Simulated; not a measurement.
# H₃O− (triplet): one geometry, many settings

Aim: run H₃O− (triplet) at one geometry under a spread of methods and options, and see what each costs and gives.

Computed with an electronic-structure code, Gaussian basis. Level: the settings change from run to run.

25 further runs of the same task are left out: 2 for a known fault of the program, 9 that didn't finish, 14 set aside as unsound or not needed.

## 1. The system

The geometry is a PBE0/def2-TZVPD stationary point (not a proven minimum).

4 atoms, charge -1, spin multiplicity 3.

Atoms are counted from 1 here; the program's logs count them from 0.

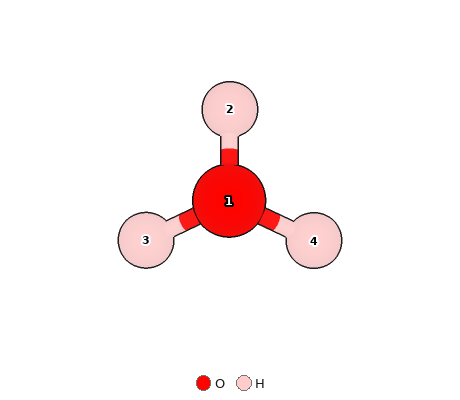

The structure; oxygen red, hydrogen pink; atoms are numbered from 1 in the order of the file.

## 2. MRCISD+Q(relaxed)(4,6)/def2-SVP

The input, in.yaml:

```yaml
crystal:
  periodic: [false, false, false]
  atoms:
    - {symbol: O, position_ang: [0.053909, -0.002347, 0.000000]}
    - {symbol: H, position_ang: [-0.277338, 0.934360, 0.000002]}
    - {symbol: H, position_ang: [-0.289188, -0.448554, 0.883737]}
    - {symbol: H, position_ang: [-0.289189, -0.448551, -0.883738]}
basis:
  gaussian: {orbitals: def2-SVP}
total_charge: -1
magnetization: {spin_polarized: false, initial_magnetization: 2}
correlation: {method: fic_mrcisd_q_relaxed, electrons: outside_noble_gas, active_space: {window: {electrons: 4, orbitals: 6}}}
scf: {lower_state_search: off}
```

Command:

```console
$ dft run in.yaml --threads 1 --pin off --events-out ev --progress --plain --max-ram 2393MiB
```

Output:

```text
Functional definition: HF
  name "HF"
  cite "Fock, Z. Phys. 61, 126 (1930) doi:10.1007/BF01340294"
  parent pbe
  exchange = exact_x
  correlation = 0
these checks for a lower state are left out or cut short: stability, starts, cluster_reference, orbital_swaps, neighbouring_geometries, increment
285 factors; integrals over basis functions are off by at most 1.4e-3 eV
mean field evaluation 1: about -2072.4084 eV, gradient 2.7e1 eV
mean field evaluation 2: about -2072.4145 eV, gradient 2.7e1 eV
mean field evaluation 4: about -2074.3119 eV, gradient 1.7e0 eV
mean field evaluation 8: about -2074.3435 eV, gradient 3.7e-3 eV
a density is far from that of the atoms, so the factors are made again for it
308 factors; integrals over basis functions are off by at most 9.4e-4 eV
mean field evaluation 16: about -2074.3438 eV, gradient 2.6e-6 eV
mean field -2074.34379387 eV, -76.2307283839 hartree, gradient 2.6e-6 eV, S^2 2.000000; 1 other end points of the search recorded, 0 dependent functions left out
reference -2074.34379387 eV, -76.2307283839 hartree; 7, 5 occupied and 22, 24 virtual orbitals, 308 factors
state -2075.16047168 eV, -76.2607407400 hartree
contracted CI cycle   1: correlation -0.00000000 eV, -0.0000000000 hartree, residual 2.58e1 eV
contracted CI cycle   2: correlation -5.13676857 eV, -0.1887727631 hartree, residual 5.07e0 eV
contracted CI cycle   3: correlation -5.38468896 eV, -0.1978836696 hartree, residual 1.57e0 eV
contracted CI cycle   4: correlation -5.41217376 eV, -0.1988937170 hartree, residual 6.10e-1 eV
contracted CI cycle   5: correlation -5.41703909 eV, -0.1990725148 hartree, residual 3.11e-1 eV
contracted CI cycle   6: correlation -5.41853545 eV, -0.1991275048 hartree, residual 1.78e-1 eV
contracted CI cycle   7: correlation -5.41914947 eV, -0.1991500700 hartree, residual 1.08e-1 eV
contracted CI cycle   8: correlation -5.41930417 eV, -0.1991557548 hartree, residual 4.82e-2 eV
contracted CI cycle   9: correlation -5.41933067 eV, -0.1991567286 hartree, residual 1.96e-2 eV
contracted CI cycle  10: correlation -5.41933543 eV, -0.1991569038 hartree, residual 8.54e-3 eV
contracted CI cycle  11: correlation -5.41933642 eV, -0.1991569400 hartree, residual 3.87e-3 eV
contracted CI cycle  12: correlation -5.41933661 eV, -0.1991569472 hartree, residual 1.79e-3 eV
contracted CI cycle  13: correlation -5.41933665 eV, -0.1991569486 hartree, residual 7.59e-4 eV
state -2075.16047168 eV, -76.2607407400 hartree; corrected -2080.86964396 eV, -76.4705489513 hartree
Total energy: -2080.86964396 eV, -76.4705489513 hartree
Checks for a lower state left out: stability, starts, cluster_reference, orbital_swaps, neighbouring_geometries, increment
```

Wall time 1.2 s (1 thread of Arm Neoverse V1, shared host).

From the report: 112 determinants; active occupations 1.97, 1.00, 1.00, 0.02, 0.00, 0.00.

## 3. BCCD on UHF/def2-mTZVP

The input, in.yaml:

```yaml
crystal:
  periodic: [false, false, false]
  atoms:
    - {symbol: O, position_ang: [0.053909, -0.002347, 0.000000]}
    - {symbol: H, position_ang: [-0.277338, 0.934360, 0.000002]}
    - {symbol: H, position_ang: [-0.289188, -0.448554, 0.883737]}
    - {symbol: H, position_ang: [-0.289189, -0.448551, -0.883738]}
basis:
  gaussian: {orbitals: def2-mTZVP}
total_charge: -1
magnetization: {spin_polarized: true, initial_magnetization: 2}
correlation: {method: bccd, electrons: outside_noble_gas}
accuracy: high
scf: {lower_state_search: off}
```

Launched as before.

Output:

```text
Functional definition: HF
  name "HF"
  cite "Fock, Z. Phys. 61, 126 (1930) doi:10.1007/BF01340294"
  parent pbe
  exchange = exact_x
  correlation = 0
these checks for a lower state are left out or cut short: stability, starts, cluster_reference, orbital_swaps, neighbouring_geometries, increment
593 factors; integrals over basis functions are off by at most 3.7e-9 eV
mean field evaluation 1: about -2075.1558 eV, gradient 2.5e1 eV
mean field evaluation 2: about -2075.1547 eV, gradient 2.5e1 eV
mean field evaluation 4: about -2078.1920 eV, gradient 2.4e0 eV
mean field evaluation 8: about -2078.2949 eV, gradient 1.8e-1 eV
mean field -2078.29544462 eV, -76.3759488706 hartree, gradient 1.5e-8 eV, S^2 2.003973; 0 other end points of the search recorded, 0 dependent functions left out
1 core orbitals not correlated: weight in the atoms' cores, before any rotation towards them, 1.000 or more for the frozen orbitals, at most 0.000 for the correlated occupied ones
reference -2078.29544462 eV, -76.3759488706 hartree; 6, 4 occupied and 26, 28 virtual orbitals, 593 factors
second order -6.20945729 eV of doubles, -0.00000000 eV of singles
cycle   1  -6.23965677 eV  change   -3.0e-2 eV  update   5.4e-2
cycle   2  -6.39488590 eV  change   -1.6e-1 eV  update   2.0e-2
cycle   3  -6.42659426 eV  change   -3.2e-2 eV  update   1.2e-2
cycle   4  -6.41985626 eV  change    6.7e-3 eV  update   6.2e-3
cycle   5  -6.41820553 eV  change    1.7e-3 eV  update   3.5e-3
cycle   6  -6.41817561 eV  change    3.0e-5 eV  update   1.1e-3
cycle   7  -6.41821464 eV  change   -3.9e-5 eV  update   2.4e-4
cycle   8  -6.41826751 eV  change   -5.3e-5 eV  update   8.5e-5
cycle   9  -6.41826630 eV  change    1.2e-6 eV  update   3.0e-5
cycle  10  -6.41826248 eV  change    3.8e-6 eV  update   9.7e-6
cycle  11  -6.41826486 eV  change   -2.4e-6 eV  update   3.7e-6
cycle  12  -6.41826243 eV  change    2.4e-6 eV  update   1.2e-6
cycle  13  -6.41826297 eV  change   -5.5e-7 eV  update   3.8e-7
cycle  14  -6.41826278 eV  change    1.9e-7 eV  update   1.3e-7
cycle  15  -6.41826277 eV  change    1.7e-8 eV  update   5.2e-8
cycle  16  -6.41826281 eV  change   -4.7e-8 eV  update   2.1e-8
cycle  17  -6.41826273 eV  change    7.9e-8 eV  update   5.5e-8
cycle  18  -6.41826273 eV  change    7.1e-9 eV  update   1.9e-8
cycle  19  -6.41826272 eV  change    8.2e-9 eV  update   8.5e-9
cycle  20  -6.41826272 eV  change   6.5e-10 eV  update   5.0e-9
cycle  21  -6.41826272 eV  change   4.9e-10 eV  update   2.6e-9
cycle  22  -6.41826272 eV  change  -1.6e-10 eV  update   1.0e-9
Total energy: -2084.71370734 eV, -76.6118156751 hartree
Checks for a lower state left out: stability, starts, cluster_reference, orbital_swaps, neighbouring_geometries, increment
```

It took 1.2 s on 1 thread of Arm Neoverse V1, shared host.

From the report: ⟨S²⟩ of the determinant 2.004 (pure triplet: 2.00); correlation -6.4183 eV; largest double amplitude 0.04.

## 4. BCCD(T) on UHF/def2-SVP

in.yaml: that of step 3 with these lines changed.

```diff
@@ -8,7 +8,6 @@
 basis:
-  gaussian: {orbitals: def2-mTZVP}
+  gaussian: {orbitals: def2-SVP}
 total_charge: -1
 magnetization: {spin_polarized: true, initial_magnetization: 2}
-correlation: {method: bccd, electrons: outside_noble_gas}
-accuracy: high
+correlation: {method: bccd_t, electrons: outside_noble_gas}
 scf: {lower_state_search: off}
```

Same command.

Output:

```text
Functional definition: HF
  name "HF"
  cite "Fock, Z. Phys. 61, 126 (1930) doi:10.1007/BF01340294"
  parent pbe
  exchange = exact_x
  correlation = 0
these checks for a lower state are left out or cut short: stability, starts, cluster_reference, orbital_swaps, neighbouring_geometries, increment
285 factors; integrals over basis functions are off by at most 1.4e-3 eV
mean field evaluation 1: about -2071.9577 eV, gradient 2.2e1 eV
mean field evaluation 2: about -2071.9629 eV, gradient 2.2e1 eV
mean field evaluation 4: about -2074.3367 eV, gradient 2.1e0 eV
mean field evaluation 8: about -2074.4223 eV, gradient 1.5e-1 eV
a density is far from that of the atoms, so the factors are made again for it
308 factors; integrals over basis functions are off by at most 9.4e-4 eV
mean field evaluation 16: about -2074.4230 eV, gradient 2.1e-6 eV
mean field -2074.42295777 eV, -76.2336376038 hartree, gradient 2.7e-6 eV, S^2 2.005631; 1 other end points of the search recorded, 0 dependent functions left out
1 core orbitals not correlated: weight in the atoms' cores, before any rotation towards them, 1.000 or more for the frozen orbitals, at most 0.000 for the correlated occupied ones
reference -2074.42295777 eV, -76.2336376038 hartree; 6, 4 occupied and 22, 24 virtual orbitals, 308 factors
second order -6.04974530 eV of doubles, -0.00000000 eV of singles
cycle   1  -6.18262186 eV  change   -1.3e-1 eV  update   4.5e-2
cycle   2  -6.32053444 eV  change   -1.4e-1 eV  update   1.8e-2
cycle   3  -6.34255844 eV  change   -2.2e-2 eV  update   1.1e-2
cycle   4  -6.33747942 eV  change    5.1e-3 eV  update   5.9e-3
cycle   5  -6.33552809 eV  change    2.0e-3 eV  update   3.1e-3
cycle   6  -6.33556713 eV  change   -3.9e-5 eV  update   9.2e-4
cycle   7  -6.33556767 eV  change   -5.4e-7 eV  update   2.4e-4
cycle   8  -6.33557917 eV  change   -1.2e-5 eV  update   9.3e-5
cycle   9  -6.33556357 eV  change    1.6e-5 eV  update   3.1e-5
cycle  10  -6.33557000 eV  change   -6.4e-6 eV  update   8.8e-6
perturbative correction -0.12235937 eV, -0.0044966240 hartree
Total energy: -2080.88088715 eV, -76.4709621309 hartree
Checks for a lower state left out: stability, starts, cluster_reference, orbital_swaps, neighbouring_geometries, increment
```

It took 0.72 s on 1 thread of Arm Neoverse V1, shared host.

From the report: ⟨S²⟩ of the determinant 2.006 (pure triplet: 2.00); correlation -6.4579 eV; largest double amplitude 0.05.

## 5. BCCD on UHF/STO-3G

in.yaml: that of step 4 with these lines changed.

```diff
@@ -8,6 +8,5 @@
 basis:
-  gaussian: {orbitals: def2-SVP}
+  gaussian: {orbitals: STO-3G}
 total_charge: -1
 magnetization: {spin_polarized: true, initial_magnetization: 2}
-correlation: {method: bccd_t, electrons: outside_noble_gas}
-scf: {lower_state_search: off}
+correlation: {method: bccd, electrons: outside_noble_gas}
```

The command is unchanged.

Output:

```text
Functional definition: HF
  name "HF"
  cite "Fock, Z. Phys. 61, 126 (1930) doi:10.1007/BF01340294"
  parent pbe
  exchange = exact_x
  correlation = 0
105 factors; integrals over basis functions are off by at most 5.9e-6 eV
mean field evaluation 1: about -2033.5551 eV, gradient 6.6e0 eV
mean field evaluation 2: about -2033.8051 eV, gradient 6.5e0 eV
mean field evaluation 4: about -2034.4343 eV, gradient 6.7e-1 eV
mean field evaluation 8: about -2034.4418 eV, gradient 1.4e-2 eV
mean field evaluation 16: about -2034.1975 eV, gradient 2.2e-1 eV
mean field evaluation 32: about -2034.3255 eV, gradient 1.7e0 eV
mean field evaluation 64: about -2033.7244 eV, gradient 7.3e-4 eV
mean field -2034.44180320 eV, -74.7643572735 hartree, gradient 1.8e-6 eV, S^2 2.004285; 6 other end points of the search recorded, 0 dependent functions left out
determinant -2034.44180320 eV, -74.7643572735 hartree, with singles and doubles -2035.53178825 eV, -74.8044134851 hartree
determinant -2033.72435520 eV, -74.7379915459 hartree, with singles and doubles -2034.92884372 eV, -74.7822556825 hartree
1 core orbitals not correlated: weight in the atoms' cores, before any rotation towards them, 1.000 or more for the frozen orbitals, at most 0.000 for the correlated occupied ones
reference -2034.44180320 eV, -74.7643572735 hartree; 6, 4 occupied and 1, 3 virtual orbitals, 105 factors
second order -0.73366138 eV of doubles, -0.00000000 eV of singles
cycle   1  -1.09147896 eV  change   -1.5e-3 eV  update   1.8e-3
cycle   2  -1.09102714 eV  change    4.5e-4 eV  update   7.2e-4
cycle   3  -1.09099584 eV  change    3.1e-5 eV  update   2.5e-4
cycle   4  -1.09109129 eV  change   -9.5e-5 eV  update   1.2e-4
cycle   5  -1.09112838 eV  change   -3.7e-5 eV  update   4.2e-5
cycle   6  -1.09113693 eV  change   -8.6e-6 eV  update   1.1e-5
cycle   7  -1.09114341 eV  change   -6.5e-6 eV  update   2.6e-6
Total energy: -2035.53294661 eV, -74.8044560541 hartree
```

Run time: 0.18 s. Hardware: 1 thread of Arm Neoverse V1, shared host.

From the report: ⟨S²⟩ of the determinant 2.004 (pure triplet: 2.00); correlation -1.0911 eV; largest double amplitude 0.09.

## 6. BCCD on ROHF/def2-SVP

in.yaml: that of step 5 with these lines changed.

```diff
@@ -8,5 +8,7 @@
 basis:
-  gaussian: {orbitals: STO-3G}
+  gaussian: {orbitals: def2-SVP}
 total_charge: -1
-magnetization: {spin_polarized: true, initial_magnetization: 2}
-correlation: {method: bccd, electrons: outside_noble_gas}
+magnetization: {spin_polarized: false, initial_magnetization: 2}
+correlation: {method: bccd, electrons: all}
+scf: {lower_state_search: off}
+output: {forces: true}
```

Same command.

Output:

```text
Functional definition: HF
  name "HF"
  cite "Fock, Z. Phys. 61, 126 (1930) doi:10.1007/BF01340294"
  parent pbe
  exchange = exact_x
  correlation = 0
these checks for a lower state are left out or cut short: starts, cluster_reference, orbital_swaps, neighbouring_geometries, increment
285 factors; integrals over basis functions are off by at most 1.4e-3 eV
mean field evaluation 1: about -2072.4084 eV, gradient 2.7e1 eV
mean field evaluation 2: about -2072.4145 eV, gradient 2.7e1 eV
mean field evaluation 4: about -2074.3119 eV, gradient 1.7e0 eV
mean field evaluation 8: about -2074.3435 eV, gradient 3.7e-3 eV
a density is far from that of the atoms, so the factors are made again for it
308 factors; integrals over basis functions are off by at most 9.4e-4 eV
mean field evaluation 16: about -2074.3438 eV, gradient 2.6e-6 eV
mean field -2074.34379387 eV, -76.2307283839 hartree, gradient 2.6e-6 eV, S^2 2.000000; 1 other end points of the search recorded, 0 dependent functions left out
reference -2074.34379387 eV, -76.2307283839 hartree; 7, 5 occupied and 22, 24 virtual orbitals, 308 factors
second order -6.16433403 eV of doubles, -0.04531067 eV of singles
cycle   1  -6.31728884 eV  change   -1.1e-1 eV  update   4.7e-2
cycle   2  -6.45846043 eV  change   -1.4e-1 eV  update   2.0e-2
cycle   3  -6.48436614 eV  change   -2.6e-2 eV  update   1.3e-2
cycle   4  -6.47667745 eV  change    7.7e-3 eV  update   6.9e-3
cycle   5  -6.47359082 eV  change    3.1e-3 eV  update   3.4e-3
cycle   6  -6.47376475 eV  change   -1.7e-4 eV  update   1.1e-3
cycle   7  -6.47392486 eV  change   -1.6e-4 eV  update   3.2e-4
cycle   8  -6.47397774 eV  change   -5.3e-5 eV  update   1.2e-4
cycle   9  -6.47395915 eV  change    1.9e-5 eV  update   3.7e-5
cycle  10  -6.47396454 eV  change   -5.4e-6 eV  update   1.2e-5
cycle  11  -6.47396408 eV  change    4.6e-7 eV  update   4.2e-6
cycle  12  -6.47396222 eV  change    1.9e-6 eV  update   1.2e-6
cycle  13  -6.47396211 eV  change    1.1e-7 eV  update   3.6e-7
cycle  14  -6.47396192 eV  change    1.8e-7 eV  update   1.2e-7
the calculation of the forces begins
Total energy: -2080.81775579 eV, -76.4686420963 hartree
Atom 0 at     0.053909    -0.002347     0.000000 Å, force     2.793940     2.823760     0.000000 eV/Å
Atom 1 at    -0.277338     0.934360     0.000002 Å, force    -0.201624    -0.082747    -0.000000 eV/Å
Atom 2 at    -0.289188    -0.448554     0.883737 Å, force    -1.296158    -1.370506     2.722839 eV/Å
Atom 3 at    -0.289189    -0.448551    -0.883738 Å, force    -1.296158    -1.370506    -2.722839 eV/Å
Dipole moment:     0.242985     0.532282     0.000000 e Å
Checks for a lower state left out: starts, cluster_reference, orbital_swaps, neighbouring_geometries, increment
```

It took 1.4 s on 1 thread of Arm Neoverse V1, shared host.

From the report: correlation -6.4740 eV; largest double amplitude 0.05.

(Part 1 of 2 ends here.)
